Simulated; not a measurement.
## Geometry relaxation of Ti₁₆SiH₄ (part 1 of 3)

The run: geometry relaxation of Ti₁₆SiH₄ (slab, 21 atoms in the cell). Method and program: DFT PBE+D3(BJ), scalar-relativistic, plane waves, PAW, no spin polarisation.

The structure derives from an entry of the Crystallography Open Database. The input holds or restrains some coordinates. Forces given for the steps count only the free coordinates. It belongs to a series of runs on one base structure; here: SiH4 put at a top Ti site.

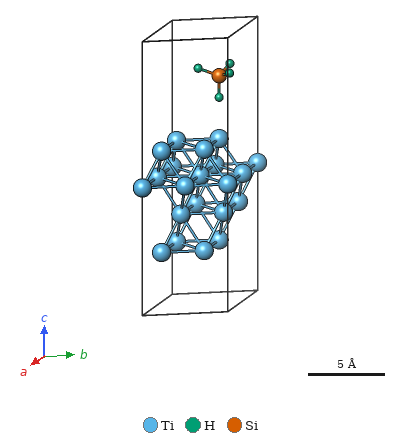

**Figure 1.** The structure as given in the input (ball-and-stick view of the cell of the calculation, with the vacuum cut short, seen slightly off an axis). An atom can appear more than once, as a periodic image.

**Input**
```yaml
crystal:
  lattice:
    - [5.7102790032, 0.0, 0.0]
    - [-2.8551395016, 4.9452466794, 0.0]
    - [0.0, 0.0, 27.9798247355]
  atoms:
    - { symbol: Ti, position: [0.3333333333, 0.1666666667, 0.3037903232] }
    - { symbol: Ti, position: [0.3333333333, 0.6666666667, 0.3037903232] }
    - { symbol: Ti, position: [0.8333333333, 0.1666666667, 0.3037903232] }
    - { symbol: Ti, position: [0.8333333333, 0.6666666667, 0.3037903232] }
    - { symbol: Ti, position: [0.6666666667, 0.3333333333, 0.3871079159] }
    - { symbol: Ti, position: [0.6666666667, 0.8333333333, 0.3871079159] }
    - { symbol: Ti, position: [0.1666666667, 0.3333333333, 0.3871079159] }
    - { symbol: Ti, position: [0.1666666667, 0.8333333333, 0.3871079159] }
    - { symbol: Ti, position: [0.0, 0.5, 0.4718891065] }
    - { symbol: Ti, position: [0.0, 0.0, 0.4718891065] }
    - { symbol: Ti, position: [0.5, 0.5, 0.4718891065] }
    - { symbol: Ti, position: [0.5, 0.0, 0.4718891065] }
    - { symbol: Ti, position: [0.3333333333, 0.6666666667, 0.5512709379] }
    - { symbol: Ti, position: [0.3333333333, 0.1666666667, 0.5512709379] }
    - { symbol: Ti, position: [0.8333333333, 0.6666666667, 0.5512709379] }
    - { symbol: Ti, position: [0.8333333333, 0.1666666667, 0.5512709379] }
    - { symbol: H, position: [0.3333333333, 0.6666666667, 0.6520578451] }
    - { symbol: Si, position: [0.3333333333, 0.6666666667, 0.7049531014] }
    - { symbol: H, position: [0.2828457213, 0.4018285815, 0.7230443445] }
    - { symbol: H, position: [0.5981714185, 0.8810171398, 0.7230443445] }
    - { symbol: H, position: [0.1189828602, 0.7171542787, 0.7230443445] }
basis:
  ecutwfc: 420
kpoints:
  mp_grid: { grid: [6, 6, 1] }
hamiltonian:
  xc: pbe
  dispersion: d3bj
scf:
  occupations: { method: gaussian, width: 0.1 }
output:
  forces: true
  eigenvalues: true
  write_density: true
  write_potential: true
  elf: true
  volumetric_format: npy
relax:
  adjacent_minimum: "off"
  f_tol: 0.03
  max_steps: 70
  constraints: [{ sites: [0, 1, 2, 3, 4, 5, 6, 7] }]
efield:
  axis: 3
  dipole_correction: true
  ramp_width: 0.04
```

Command:
```bash
dft run input.yaml --threads 4 --pin off --max-ram 10240MiB --backend cpu --events-out ev --progress --plain --runs-dir out
```

**What the program printed**
```
Engine: dft, x86_64-unknown-linux-gnu
Pseudopotentials: kind: paw
Pseudopotential: Ti, paw, valence charge 12, recommended cutoff 420 eV (normal), Ti.paw
Pseudopotential: H, paw, valence charge 1, recommended cutoff 420 eV (normal), H.paw
Pseudopotential: Si, paw, valence charge 4, recommended cutoff 420 eV (normal), Si.paw
Functional definition: PBE
  parameter kappa = 0.804
  parameter beta = 0.06672455060314922
  exchange = pbe_x(kappa = kappa, mu = beta*pi^2/3)
  correlation = pbe_c(beta = beta)
Crystal: 21 atoms, lattice volume = 790.115 Å³
Basis set: ecut = 420 eV, 15537 PW (Γ), exchange–correlation on 80×80×384 points (8 copies of the dense FFT grid, shifted against one another)
Bands: 121, of which v1, the nominal top of the filled ones, is band 100 counted from 1 (99 counted from 0)
Symmetry: 3 space group operations
Space group: P3 (ITA 143), of the structure as read, at distance tolerance 9.2e-5 Å
k-points: 8 of 36 (time reversal used)
Non-local potential: Ti, projectors of the file, l = 0: 3, l = 1: 2, l = 2: 3, l = 3: 1
Non-local potential: H, projectors of the file, l = 0: 2, l = 1: 1
Non-local potential: Si, projectors of the file, l = 0: 2, l = 1: 2, l = 2: 2
PAW form: soft (Blöchl's): semilocal exchange-correlation on the pseudo side does not see the compensation charge
PAW one-centre angular grid: Ti, 590 points (default); XC on 64 Gauss nodes
PAW one-centre angular grid: H, 110 points (default); XC on 64 Gauss nodes
PAW one-centre angular grid: Si, 110 points (default); XC on 64 Gauss nodes
Initial density: superposition of atomic densities (neutral atoms: chi_scale 0, normalization atom), corrected by the library's trained network
Initial wavefunctions: pseudopotential atomic-orbital guess
Functional: x = pbe(κ = 0.804, μ = 0.2195149727645171), c = pbe(β = 0.06672455060314922)
SCF iter   1: F=—  HF=-40694.190197 eV  |F-HF|=—  |Δ(HF+E_count)|=         —  Δρ=9.32e-3  dr2=6.84e0  ethr=1.77e-3  p=-0.026 e·Å  D=-5.97e-3 V/Å  ΔV_dip=0.17 eV  dr2_dipole=7.39e-2  V_vac-E_F(+/−)=4.46/4.30 eV  ⟨swp⟩=9.9  Hψ=4693  notcnv=0
efield: sawtooth ramp at fractional position 0.9934 (placed from the atoms, in the widest stretch of the axis that holds none; the zero of the levels goes with the place), width 0.0400; the density the first Hamiltonian is built on has a dipole p = -0.026 e·Å; the dipole correction subtracts the counter field D = -5.97e-3 V/Å, which shifts the + side's vacuum level by +0.17 eV against the − side's; the planar-averaged density in the ramp window peaks in size at 7.5e-5 e/Å³
preconditioner: auto → LDOS  [metal: Δε(μ)=0.019 eV  Ē_g=2.622 eV  σ=0.100 eV  W_gap=0.11  n_scr=108 (ndim 8)  ℏωp=11.2 eV  f_vac=0.535  D(μ)=33.05/eV (n_scr^D=294)  β→1.0]
SCF iter   2: F=—  HF=-40694.039127 eV  |F-HF|=—  |Δ(HF+E_count)|=   1.51e-1  Δρ=2.63e-3  dr2=4.45e-2  ethr=1.77e-3  p=0.031 e·Å  D=7.17e-3 V/Å  ΔV_dip=-0.20 eV  dr2_dipole=2.88e-3  V_vac-E_F(+/−)=4.31/4.51 eV  ⟨swp⟩=1.4  Hψ=1138  notcnv=0  defer=14
SCF iter   3: F=—  HF=-40694.042728 eV  |F-HF|=—  |Δ(HF+E_count)|=   3.60e-3  Δρ=1.01e-3  dr2=1.08e-2  ethr=2.23e-5  p=0.057 e·Å  D=1.31e-2 V/Å  ΔV_dip=-0.37 eV  dr2_dipole=5.55e-4  V_vac-E_F(+/−)=4.19/4.55 eV  ⟨swp⟩=2.9  Hψ=1914  notcnv=0  defer=29
SCF iter   4: F=—  HF=-40694.041515 eV  |F-HF|=—  |Δ(HF+E_count)|=   1.21e-3  Δρ=3.35e-4  dr2=1.34e-3  ethr=5.40e-6  p=0.060 e·Å  D=1.37e-2 V/Å  ΔV_dip=-0.38 eV  dr2_dipole=2.51e-5  V_vac-E_F(+/−)=4.20/4.58 eV  ⟨swp⟩=2.8  Hψ=1919  notcnv=0  defer=21
SCF iter   5: F=—  HF=-40694.041916 eV  |F-HF|=—  |Δ(HF+E_count)|=   4.02e-4  Δρ=1.80e-4  dr2=8.50e-4  ethr=6.72e-7  p=0.065 e·Å  D=1.50e-2 V/Å  ΔV_dip=-0.42 eV  dr2_dipole=1.68e-5  V_vac-E_F(+/−)=4.18/4.60 eV  ⟨swp⟩=2.8  Hψ=1651  notcnv=0  defer=21
SCF iter   6: F=—  HF=-40694.041903 eV  |F-HF|=—  |Δ(HF+E_count)|=   1.34e-5  Δρ=6.16e-5  dr2=6.87e-5  ethr=4.25e-7  p=0.067 e·Å  D=1.53e-2 V/Å  ΔV_dip=-0.43 eV  dr2_dipole=2.10e-6  V_vac-E_F(+/−)=4.18/4.61 eV  ⟨swp⟩=2.0  Hψ=1176  notcnv=0  defer=21
SCF iter   7: F=-40694.041914 eV  HF=-40694.041913 eV  |F-HF|=5.78e-7  |Δ(HF+E_count)|=   1.02e-5  Δρ=1.61e-5  dr2=3.81e-6  ethr=1.12e-8  p=0.067 e·Å  D=1.55e-2 V/Å  ΔV_dip=-0.43 eV  dr2_dipole=1.21e-8  V_vac-E_F(+/−)=4.18/4.61 eV  ⟨swp⟩=25.2  Hψ=10088  notcnv=0
SCF 1 converged in 7 iterations: F = -40694.041914 eV  dr2 = 3.81e-6
  greatest PAW one-centre occupation: 0.999 electrons in one spin orbital (limit 2), on the Ti atom at site 11 (counted from 0), in its partial waves of l = 0
relax step   1: F+E_penalty+E_count = -40694.04191375 eV  Δ(F+E_penalty+E_count) = +0.000e0 eV  max|allowed force component| = 3.979e-1 eV/Å  Δτ_max = 0.0000 Å  (7 SCF iters, dr2 threshold 2.25e-5 eV, accepted)
Initial density: handed on by an earlier stage of this run
Initial wavefunctions: those handed on with the density
iter 1 solved again at ethr=1.43e-3 eV; its pass at ethr=3.10e-3 eV (dr2=2.87e0 eV) is discarded
SCF iter   1: F=—  HF=-40694.224439 eV  |F-HF|=—  |Δ(HF+E_count)|=         —  Δρ=1.07e-2  dr2=2.91e0  ethr=1.43e-3  p=0.067 e·Å  D=1.55e-2 V/Å  ΔV_dip=-0.43 eV  dr2_dipole=2.80e-1  V_vac-E_F(+/−)=4.17/4.61 eV  ⟨swp⟩=1.0  Hψ=2937  notcnv=0  defer=9
efield: sawtooth ramp at fractional position 0.9934 (handed on by an earlier solve), width 0.0400; the density the first Hamiltonian is built on has a dipole p = 0.067 e·Å; the dipole correction subtracts the counter field D = 1.55e-2 V/Å, which shifts the + side's vacuum level by -0.43 eV against the − side's; the planar-averaged density in the ramp window peaks in size at 3.6e-6 e/Å³
preconditioner: auto → LDOS  [metal: Δε(μ)=0.017 eV  Ē_g=2.658 eV  σ=0.100 eV  W_gap=0.09  n_scr=108 (ndim 8)  ℏωp=11.2 eV  f_vac=0.531  D(μ)=37.23/eV (n_scr^D=344)  β→1.0]
SCF iter   2: F=—  HF=-40694.121959 eV  |F-HF|=—  |Δ(HF+E_count)|=   1.02e-1  Δρ=2.48e-3  dr2=1.33e-1  ethr=1.43e-3  p=0.153 e·Å  D=3.49e-2 V/Å  ΔV_dip=-0.98 eV  dr2_dipole=5.90e-3  V_vac-E_F(+/−)=3.64/4.62 eV  ⟨swp⟩=2.0  Hψ=1038  notcnv=0  defer=9
SCF iter   3: F=—  HF=-40694.100857 eV  |F-HF|=—  |Δ(HF+E_count)|=   2.11e-2  Δρ=1.05e-3  dr2=3.81e-2  ethr=6.67e-5  p=0.070 e·Å  D=1.61e-2 V/Å  ΔV_dip=-0.45 eV  dr2_dipole=5.41e-4  V_vac-E_F(+/−)=4.15/4.60 eV  ⟨swp⟩=3.0  Hψ=1466  notcnv=0  defer=17
SCF iter   4: F=—  HF=-40694.095423 eV  |F-HF|=—  |Δ(HF+E_count)|=   5.43e-3  Δρ=3.83e-4  dr2=8.83e-3  ethr=1.91e-5  p=0.097 e·Å  D=2.22e-2 V/Å  ΔV_dip=-0.62 eV  dr2_dipole=8.14e-4  V_vac-E_F(+/−)=3.99/4.61 eV  ⟨swp⟩=2.5  Hψ=1250  notcnv=0  defer=17
SCF iter   5: F=—  HF=-40694.095505 eV  |F-HF|=—  |Δ(HF+E_count)|=   8.18e-5  Δρ=1.67e-4  dr2=7.55e-4  ethr=4.41e-6  p=0.109 e·Å  D=2.50e-2 V/Å  ΔV_dip=-0.70 eV  dr2_dipole=8.98e-5  V_vac-E_F(+/−)=3.91/4.61 eV  ⟨swp⟩=2.2  Hψ=1263  notcnv=0  defer=18
SCF iter   6: F=—  HF=-40694.095438 eV  |F-HF|=—  |Δ(HF+E_count)|=   6.69e-5  Δρ=4.22e-5  dr2=3.67e-5  ethr=3.77e-7  p=0.111 e·Å  D=2.53e-2 V/Å  ΔV_dip=-0.71 eV  dr2_dipole=6.99e-6  V_vac-E_F(+/−)=3.90/4.61 eV  ⟨swp⟩=2.1  Hψ=1421  notcnv=0  defer=18
iter 7 did not close the SCF: its close was put off until two iterations running show no level that it waits for move by more than its bar (scf_convergence_deferred on its scf_iter line)
SCF iter   7: F=-40694.095458 eV  HF=-40694.095457 eV  |F-HF|=4.00e-7  |Δ(HF+E_count)|=   1.92e-5  Δρ=1.53e-5  dr2=3.08e-6  ethr=4.95e-9  p=0.111 e·Å  D=2.54e-2 V/Å  ΔV_dip=-0.71 eV  dr2_dipole=4.46e-7  V_vac-E_F(+/−)=3.89/4.61 eV  ⟨swp⟩=25.0  Hψ=10229  notcnv=0
SCF iter   8: F=-40694.095460 eV  HF=-40694.095460 eV  |F-HF|=2.98e-7  |Δ(HF+E_count)|=   2.41e-6  Δρ=4.64e-6  dr2=3.06e-7  ethr=1.54e-9  p=0.111 e·Å  D=2.54e-2 V/Å  ΔV_dip=-0.71 eV  dr2_dipole=1.05e-7  V_vac-E_F(+/−)=3.89/4.61 eV  ⟨swp⟩=12.4  Hψ=7484  notcnv=0
SCF 2 converged in 8 iterations: F = -40694.095460 eV  dr2 = 3.06e-7
[... from here on the iterations of each SCF are left out, up to the last one ...]
relax step   2: F+E_penalty+E_count = -40694.09546016 eV  Δ(F+E_penalty+E_count) = -5.355e-2 eV  max|allowed force component| = 2.409e-1 eV/Å  Δτ_max = 0.1949 Å  (8 SCF iters, dr2 threshold 9.89e-6 eV, accepted)
efield: sawtooth ramp at fractional position 0.9934 (handed on by an earlier solve), width 0.0400; the density the first Hamiltonian is built on has a dipole p = 0.111 e·Å; the dipole correction subtracts the counter field D = 2.54e-2 V/Å, which shifts the + side's vacuum level by -0.71 eV against the − side's; the planar-averaged density in the ramp window peaks in size at 6.6e-6 e/Å³
preconditioner: auto → LDOS  [metal: Δε(μ)=0.018 eV  Ē_g=2.696 eV  σ=0.100 eV  W_gap=0.10  n_scr=108 (ndim 8)  ℏωp=11.2 eV  f_vac=0.534  D(μ)=32.92/eV (n_scr^D=294)  β→1.0]
SCF 3 converged in 7 iterations: F = -40694.186127 eV  dr2 = 1.91e-6
relax step   3: F+E_penalty+E_count = -40694.18612720 eV  Δ(F+E_penalty+E_count) = -9.067e-2 eV  max|allowed force component| = 1.488e-1 eV/Å  Δτ_max = 0.1951 Å  (7 SCF iters, dr2 threshold 3.63e-6 eV, accepted)
efield: sawtooth ramp at fractional position 0.9934 (handed on by an earlier solve), width 0.0400; the density the first Hamiltonian is built on has a dipole p = 0.175 e·Å; the dipole correction subtracts the counter field D = 4.01e-2 V/Å, which shifts the + side's vacuum level by -1.12 eV against the − side's; the planar-averaged density in the ramp window peaks in size at 5.5e-6 e/Å³
preconditioner: auto → LDOS  [metal: Δε(μ)=0.012 eV  Ē_g=2.757 eV  σ=0.100 eV  W_gap=0.07  n_scr=108 (ndim 8)  ℏωp=11.2 eV  f_vac=0.533  D(μ)=30.97/eV (n_scr^D=268)  β→1.0]
SCF 4 converged in 7 iterations: F = -40694.143465 eV  dr2 = 4.76e-6
relax step   4: F+E_penalty+E_count = -40694.14346467 eV  Δ(F+E_penalty+E_count) = +4.266e-2 eV  max|allowed force component| = 1.173e0 eV/Å  Δτ_max = 0.1925 Å  (7 SCF iters, dr2 threshold 8.12e-6 eV, rejected (line search))
efield: sawtooth ramp at fractional position 0.9934 (handed on by an earlier solve), width 0.0400; the density the first Hamiltonian is built on has a dipole p = 0.234 e·Å; the dipole correction subtracts the counter field D = 5.35e-2 V/Å, which shifts the + side's vacuum level by -1.50 eV against the − side's; the planar-averaged density in the ramp window peaks in size at 5.3e-6 e/Å³
eigensolver tolerance schedule: the retry pair's looser diagonalisation over-reported the residual by 0.82 of it (diagonalisation noise at 0.23 of the residual, at the tolerance the schedule requests for it); recorded, not acted on — ethr = c·dr2/N_el stays at c = 1.0e-1
preconditioner: auto → LDOS  [metal: Δε(μ)=0.035 eV  Ē_g=2.778 eV  σ=0.100 eV  W_gap=0.20  n_scr=108 (ndim 8)  ℏωp=11.2 eV  f_vac=0.532  D(μ)=32.96/eV (n_scr^D=294)  β→1.0]
SCF 5 converged in 9 iterations: F = -40694.220528 eV  dr2 = 7.45e-8
relax step   5: F+E_penalty+E_count = -40694.22052788 eV  Δ(F+E_penalty+E_count) = -3.440e-2 eV  max|allowed force component| = 1.270e-1 eV/Å  Δτ_max = 0.0943 Å  (9 SCF iters, accepted)
efield: sawtooth ramp at fractional position 0.9934 (handed on by an earlier solve), width 0.0400; the density the first Hamiltonian is built on has a dipole p = 0.198 e·Å; the dipole correction subtracts the counter field D = 4.52e-2 V/Å, which shifts the + side's vacuum level by -1.27 eV against the − side's; the planar-averaged density in the ramp window peaks in size at 5.3e-6 e/Å³
preconditioner: auto → LDOS  [metal: Δε(μ)=0.026 eV  Ē_g=2.758 eV  σ=0.100 eV  W_gap=0.15  n_scr=108 (ndim 8)  ℏωp=11.2 eV  f_vac=0.533  D(μ)=32.53/eV (n_scr^D=294)  β→1.0]
SCF 6 converged in 6 iterations: F = -40694.228217 eV  dr2 = 2.11e-6
relax step   6: F+E_penalty+E_count = -40694.22821731 eV  Δ(F+E_penalty+E_count) = -7.689e-3 eV  max|allowed force component| = 7.272e-2 eV/Å  Δτ_max = 0.0916 Å  (6 SCF iters, dr2 threshold 6.16e-6 eV, accepted)
efield: sawtooth ramp at fractional position 0.9934 (handed on by an earlier solve), width 0.0400; the density the first Hamiltonian is built on has a dipole p = 0.203 e·Å; the dipole correction subtracts the counter field D = 4.65e-2 V/Å, which shifts the + side's vacuum level by -1.30 eV against the − side's; the planar-averaged density in the ramp window peaks in size at 6.1e-6 e/Å³
preconditioner: auto → LDOS  [metal: Δε(μ)=0.016 eV  Ē_g=2.770 eV  σ=0.100 eV  W_gap=0.09  n_scr=108 (ndim 8)  ℏωp=11.2 eV  f_vac=0.534  D(μ)=32.37/eV (n_scr^D=294)  β→1.0]
SCF 7 converged in 6 iterations: F = -40694.230190 eV  dr2 = 9.01e-7
relax step   7: F+E_penalty+E_count = -40694.23018977 eV  Δ(F+E_penalty+E_count) = -1.972e-3 eV  max|allowed force component| = 5.624e-2 eV/Å  Δτ_max = 0.0694 Å  (6 SCF iters, dr2 threshold 1.73e-6 eV, accepted)
efield: sawtooth ramp at fractional position 0.9934 (handed on by an earlier solve), width 0.0400; the density the first Hamiltonian is built on has a dipole p = 0.210 e·Å; the dipole correction subtracts the counter field D = 4.80e-2 V/Å, which shifts the + side's vacuum level by -1.34 eV against the − side's; the planar-averaged density in the ramp window peaks in size at 6.5e-6 e/Å³
preconditioner: auto → LDOS  [metal: Δε(μ)=0.031 eV  Ē_g=2.764 eV  σ=0.100 eV  W_gap=0.17  n_scr=108 (ndim 8)  ℏωp=11.2 eV  f_vac=0.534  D(μ)=32.71/eV (n_scr^D=294)  β→1.0]
SCF 8 converged in 6 iterations: F = -40694.231689 eV  dr2 = 1.84e-7
relax step   8: F+E_penalty+E_count = -40694.23168924 eV  Δ(F+E_penalty+E_count) = -1.499e-3 eV  max|allowed force component| = 1.027e-2 eV/Å  Δτ_max = 0.0292 Å  (6 SCF iters, dr2 threshold 1.04e-6 eV, accepted)
iter 1 solved again at ethr=9.61e-11 eV; its pass at ethr=3.10e-3 eV (dr2=1.92e-7 eV) is discarded
SCF iter   1: F=—  HF=-40694.231740 eV  |F-HF|=—  |Δ(HF+E_count)|=         —  Δρ=3.48e-6  dr2=1.91e-7  ethr=9.61e-11  p=0.208 e·Å  D=4.76e-2 V/Å  ΔV_dip=-1.33 eV  dr2_dipole=1.14e-11  V_vac-E_F(+/−)=3.27/4.60 eV  ⟨swp⟩=2.0  Hψ=2312  notcnv=0
efield: sawtooth ramp at fractional position 0.9934 (handed on by an earlier solve), width 0.0400; the density the first Hamiltonian is built on has a dipole p = 0.208 e·Å; the dipole correction subtracts the counter field D = 4.76e-2 V/Å, which shifts the + side's vacuum level by -1.33 eV against the − side's; the planar-averaged density in the ramp window peaks in size at 6.3e-6 e/Å³
preconditioner: auto → LDOS  [metal: Δε(μ)=0.027 eV  Ē_g=2.763 eV  σ=0.100 eV  W_gap=0.15  n_scr=108 (ndim 8)  ℏωp=11.2 eV  f_vac=0.534  D(μ)=32.65/eV (n_scr^D=294)  β→1.0]
SCF iter   2: F=-40694.231689 eV  HF=-40694.231689 eV  |F-HF|=3.59e-8  |Δ(HF+E_count)|=   5.04e-5  Δρ=1.86e-6  dr2=2.91e-8  ethr=5.00e-11  p=0.208 e·Å  D=4.76e-2 V/Å  ΔV_dip=-1.33 eV  dr2_dipole=2.76e-12  V_vac-E_F(+/−)=3.27/4.60 eV  ⟨swp⟩=9.8  Hψ=6927  notcnv=0
SCF 9 converged in 2 iterations: F = -40694.231689 eV  dr2 = 2.91e-8
relax step   9: F+E_penalty+E_count = -40694.23168936 eV  Δ(F+E_penalty+E_count) = -1.190e-7 eV  max|allowed force component| = 1.035e-2 eV/Å  Δτ_max = 0.0000 Å  (2 SCF iters, accepted)
```

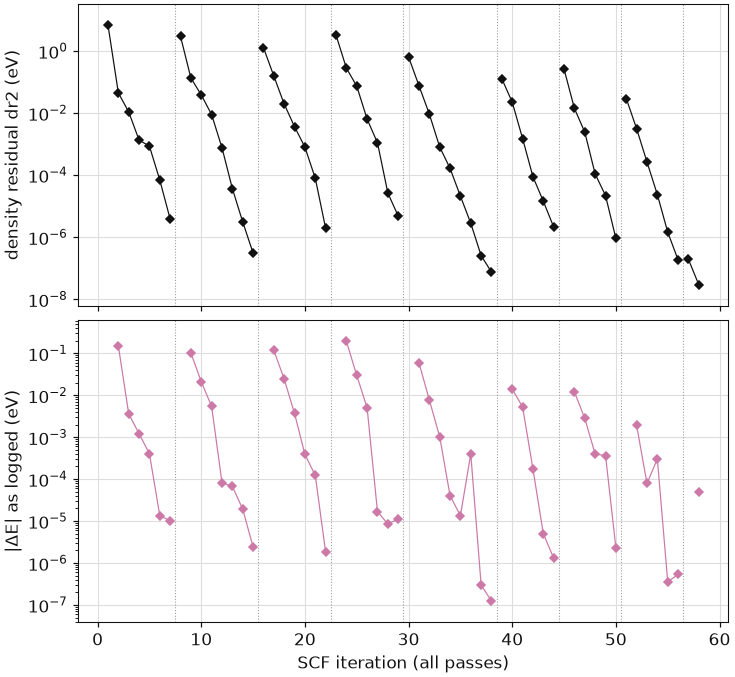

**Figure 2.** Convergence of the self-consistent field: density residual dr2 and size of the energy change against the SCF iteration. The dotted lines part the SCF passes of the relaxation: geometry steps, rejected trials and re-solves on a re-selected basis. The 9 passes take 2 to 9 iterations each, 58 in all.

Timing: a run of the PBE+D3(BJ) relaxation behind this (21 atoms in its input) needed 70 s of wall time on 4 threads of AMD EPYC 9R45 (Zen 5), with a peak memory of 2.3 GiB. The host was shared, so the time is rough. The program was a development build.
